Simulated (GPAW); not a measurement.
# N K-edge XANES of Nb2N (P-3m1), part 3 of 3

Aim: the near-edge shape at the N K edge of Nb2N (P-3m1), and what the core hole does to it.

GPAW 26.7.0; X-ray absorption from dipole matrix elements to empty bands, plane-wave PAW LDA.

So far. Step 5 (Spectrum with XCH, N atom 3): The total-energy difference is 402.66 eV. One term is added: -7.76 eV, since the hole is spin-paired here and a spin-polarised one costs that much less in the free atom (computed apart). The photon energy is then 394.90 eV. The functional leaves an error in such absolute values: in the free atom LDA prices this hole 3.5 eV below PBE (computed apart), and PBE is itself good to a few eV. Step 6 (Spectrum with HCH, N atom 3): Against the first run the r.m.s.

## 7. Spectrum with XCH, N atom 3

This attempt departs from the first core-hole run: limit of SCF steps to 8.

Contents of xas.py:

```python
import numpy as np
from ase import Atoms
from ase.parallel import parprint, paropen
from gpaw import GPAW, PW, FermiDirac, Mixer, MixerDif, setup_paths
from gpaw.test import gen
setup_paths.insert(0, '.')
gen('N', name='fch1s', xcname='LDA', corehole=(1, 0, 1), write_xml=True)
from gpaw.mpi import world
world.barrier()

atoms = Atoms('Nb16N8',
    cell=[[-4.73613009, -2.73440598, -4.856693],
     [4.73613009, 2.73440598, -4.856693],
     [3.15742006, -5.46881197, -4.856693]],
    scaled_positions=[[0.66787667, 0.83454333, 0.75],
     [0.16787667, 0.33454333, 0.75],
     [0.91787667, 0.08454333, 0.25],
     [0.79287667, 0.45954333, 0],
     [0.29287667, 0.95954333, 0],
     [0.41787667, 0.58454333, 0.25],
     [0.04287667, 0.70954333, 0.5],
     [0.54287667, 0.20954333, 0.5],
     [0.70712333, 0.04045667, 0],
     [0.20712333, 0.54045667, 0],
     [0.95712333, 0.29045667, 0.5],
     [0.83212333, 0.66545667, 0.25],
     [0.33212333, 0.16545667, 0.25],
     [0.45712333, 0.79045667, 0.5],
     [0.08212333, 0.91545667, 0.75],
     [0.58212333, 0.41545667, 0.75],
     [0.75, 0.75, 0],
     [0.25, 0.25, 0],
     [0, 0, 0.5],
     [0.875, 0.375, 0.25],
     [0.375, 0.875, 0.25],
     [0.5, 0.5, 0.5],
     [0.125, 0.625, 0.75],
     [0.625, 0.125, 0.75]],
    pbc=True)
atoms.calc = calc = GPAW(legacy_gpaw=True, mode=PW(500, force_complex_dtype=True), xc='LDA', setups={16: 'fch1s'},
    kpts={'size': (3, 3, 3), 'gamma': True}, occupations=FermiDirac(0.1),
    charge=-1, mixer=Mixer(0.1, 5, 50), maxiter=8,
    convergence={'density': 0.0001, 'eigenstates': 1e-6}, txt='scf.txt')
energy = atoms.get_potential_energy() + calc.get_reference_energy()
ef = calc.get_fermi_level()
out = dict(energy=energy, fermi=ef, forces=atoms.get_forces().tolist())
parprint(f'all-electron energy {energy:.4f} eV, Fermi level {ef:.4f} eV')
ev = np.array([[calc.get_eigenvalues(k, s) for k in range(len(calc.get_ibz_k_points()))] for s in range(calc.get_number_of_spins())])
out['homo'], out['lumo'], out['counts'] = ev[ev < ef].max(), ev[ev > ef].min(), sorted(set((ev < ef).sum((0, 2)).tolist()))
out['filled'] = (ev[:, 0] < ef).sum(1).tolist()

from ase.units import Ha
from gpaw.xas import dipole_matrix_elements
nb = int(calc.get_number_of_electrons() / 2) + 282
top, nb = nb, nb + 8 + nb // 12
nscf = calc.fixed_density(kpts={'size': (3, 3, 3), 'gamma': True}, nbands=nb,
    convergence={'bands': top, 'eigenstates': 5e-3}, maxiter=60, txt='nscf.txt')
cell = atoms.cell.array
ops = [cell.T @ U.T @ np.linalg.inv(cell.T) for U in nscf.wfs.kd.symmetry.op_scc]
E = np.arange(-6, 34, 0.1)
fwhm = np.interp(E, [4, 25], [0.9, 3.5])
Y, X, zero, highest = 0, 0, 1e9, 1e9
for spin in range(nscf.get_number_of_spins()):
    wfs = nscf.wfs
    mine = wfs.bd.get_slice()  # this rank's bands
    A = dipole_matrix_elements(wfs.setups[16])
    eps = np.zeros((wfs.kd.nibzkpts, nb))
    d = np.zeros((3, A.shape[1], wfs.kd.nibzkpts, nb), complex)
    for kpt in wfs.kpt_u:
        if kpt.s == spin and 16 in kpt.P_ani:
            eps[kpt.k, mine] = kpt.eps_n * Ha
            d[:, :, kpt.k, mine] = (kpt.weight * wfs.nspins / 2) ** 0.5 * np.inner(A, kpt.P_ani[16])
    world.sum(eps)
    world.sum(d)
    T = np.einsum('amkn,bmkn->abkn', d, d.conj()).real
    T = sum(np.einsum('ai,ijkn,bj->abkn', R, T, R) for R in ops) / len(ops)
    empty = eps > ef
    zero, highest = min(zero, eps[empty].min()), min(highest, eps[:, top - 1].min())
    lines = [(eps, T, empty)] if spin == 0 else lines + [(eps, T, empty)]
for eps, T, empty in lines:
    f = np.einsum('aakn->akn', T).reshape(3, -1)
    x = eps.ravel() - zero
    w = np.interp(x, E, fwhm) / 2.35482
    g = np.exp(-0.5 * ((E[:, None] - x) / w) ** 2) / (w * (2 * np.pi) ** 0.5)
    Y = Y + (f * empty.ravel()) @ g.T
    X = X + (f * ~empty.ravel()) @ g.T
out.update(E=E.round(2).tolist(), xas=Y.tolist(), xes=X.tolist(), zero=zero, valid=highest - zero, nk=len(eps), nb=nb)
for i in range(0, len(E), 10):
    parprint(f'{E[i]:7.2f}', *(f'{v:10.3e}' for v in Y[:, i]))
import json
with paropen('out.json', 'w') as f:
    json.dump(out, f)
```

Launch:

```console
OMP_NUM_THREADS=1 mpirun -n 4 gpaw python xas.py
```

Numbers of over 12 decimals in the logs are rounded to 6 here.

Log:

```text
Input parameters:
  charge: -1
  convergence: {density: 0.0001,
                eigenstates: 1e-06}
  kpts: {gamma: True,
         size: (3, 3, 3)}
  maxiter: 8
  mixer: {backend: pulay,
          beta: 0.1,
          method: separate,
          nmaxold: 5,
          weight: 50}
  mode: {ecut: 500.0,
         force_complex_dtype: True,
         name: pw}
  occupations: {fixmagmom: False,
                name: fermi-dirac,
                width: 0.1}
  setups: {16: fch1s}

Initialize ...

[... PAW data sets ...]

Reference energy: -1672078.736237  # eV

Spin-paired calculation

[...]
iter:   5  -289.043860   -1.26  -1.43
iter:   6  -288.860410   -1.82  -1.67
iter:   7  -288.760209   -1.77  -1.87
iter:   8  -288.727652   -2.70  -2.09

Did not converge!

Here are some tips:

1) Make sure the geometry and spin-state is physically sound.
2) Use less aggressive density mixing.
3) Solve the eigenvalue problem more accurately at each scf-step.
4) Use a smoother distribution function for the occupation numbers.
5) Try adding more empty states.
6) Use enough k-points.
7) Don't let your structure optimization algorithm take too large steps.
8) Solve the Poisson equation more accurately.
9) Better initial guess for the wave functions.

See details here:

Errorcode: 42
```

It took 89 s on 4 MPI ranks of Intel Xeon Platinum 8488C (Sapphire Rapids), shared host; peak memory 0.42 GiB.

The step limit was set too low: the run stopped before it met its threshold, however near it may have come, and gives no result to build on.

## 8. What the core hole does

Both curves are counted from their own zero, so only the shift of weight within the empty states shows.

```csv
E (eV),no hole,XCH
-2.0,0.00,0.00
-1.0,0.00,0.01
0.0,0.43,0.89
1.0,1.36,2.85
2.0,1.84,1.82
3.0,1.46,1.56
4.0,1.99,1.77
5.0,1.85,1.38
6.0,1.28,0.68
7.0,0.70,0.58
8.0,0.78,0.74
9.0,0.68,0.70
10.0,0.91,0.97
11.0,1.01,0.96
12.0,0.84,0.76
13.0,0.78,0.74
14.0,0.82,0.75
15.0,0.74,0.66
16.0,0.67,0.62
17.0,0.62,0.58
18.0,0.52,0.48
19.0,0.43,0.45
20.0,0.44,0.52
21.0,0.51,0.61
22.0,0.58,0.67
23.0,0.61,0.70
24.0,0.61,0.71
25.0,0.62,0.73
26.0,0.65,0.76
27.0,0.69,0.79
28.0,0.71,0.79
29.0,0.71,0.76
30.0,0.69,0.71
31.0,0.65,0.69
32.0,0.62,0.70
```

With each curve scaled to its own mean, the area from −2 to 6 eV with the hole is 10.7 against 9.8, and the centre of weight from −1 to 20 eV moves by -0.6 eV (first and strongest maxima below 20 eV: 1.7 eV (1.89), 4.1 eV (2.01) and 10.8 eV (1.01) without the hole, 1.1 eV (2.88), 3.9 eV (1.78) and 10.5 eV (1.02) with it); the shape changes all the same, by 34 % r.m.s.

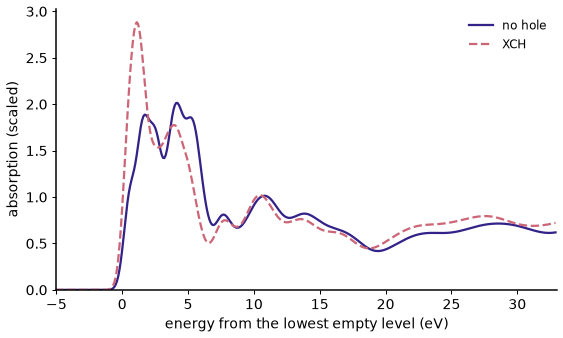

The N K edge with and without the core hole, each from its own zero; the highest intensity below 16 eV lies at 1.1 eV with the hole.

## 9. Summary of results

```json
{
  "absorber and edge": "N K, atom 3 of the ground-state input (counted from 1)",
  "surroundings": "6 Nb at 2.18 Å (octahedral, site symmetry -3m)",
  "highest intensity below 16 eV": "1.1 eV above the zero, height 2.88",
  "photon energy of the zero, with the added terms": "394.9 eV (raw 402.7 eV; LDA puts this hole about 4 eV below PBE, itself good to a few eV)"
}
```

In words: The N K edge of atom 3, with 6 Nb at 2.18 Å (octahedral, site symmetry -3m), has its highest intensity of the first 16 eV at 1.1 eV above the zero, near 396 eV in photon energy (LDA puts this hole about 4 eV below PBE, itself good to a few eV), 2.9 times the mean level of the first 20 eV (Gaussian full width 0.9 eV up to 4 eV, rising linearly to 3.5 eV at 25 eV). With each curve scaled to its own mean, the area from −2 to 6 eV with the hole is 10.7 against 9.8, and the centre of weight from −1 to 20 eV moves by -0.6 eV (first and strongest maxima below 20 eV: 1.7 eV (1.89), 4.1 eV (2.01) and 10.8 eV (1.01) without the hole, 1.1 eV (2.88), 3.9 eV (1.78) and 10.5 eV (1.02) with it); the shape changes all the same, by 34 % r.m.s. Changing the core hole from full to half alters the shape by 20 % r.m.s., a modest effect on the whole. At the N K edge of atom 3 polarisation matters most near 4.9 eV, where the curves differ by 0.8 on this scale. The mesh is coarse (0.33 Å⁻¹ between points), so small maxima may be mesh ripples. The structure is a computed Materials Project entry and may be a hypothetical form.

[Banner, clock and machine lines of the logs are left out without a mark of their own.]

[Logs are printed without paths, hosts, clocks, repeated set-up lines and the standing remarks that a program may print on its own settings, such as how far it seeks lower states.]

[Hosts, paths, dates, database ids (printed as entryN), source tags and the programs' standing remarks are cut or masked in the printed files.]

[Lists of maxima count a maximum above −3 eV only where it reaches 4 % of the highest in the window and stands out from its surroundings by 2 % of it (1.5 % where it reaches 55 %); shoulders and weaker maxima are passed over, and of the rest the first, up to two pre-edge ones and the few strongest are named.]
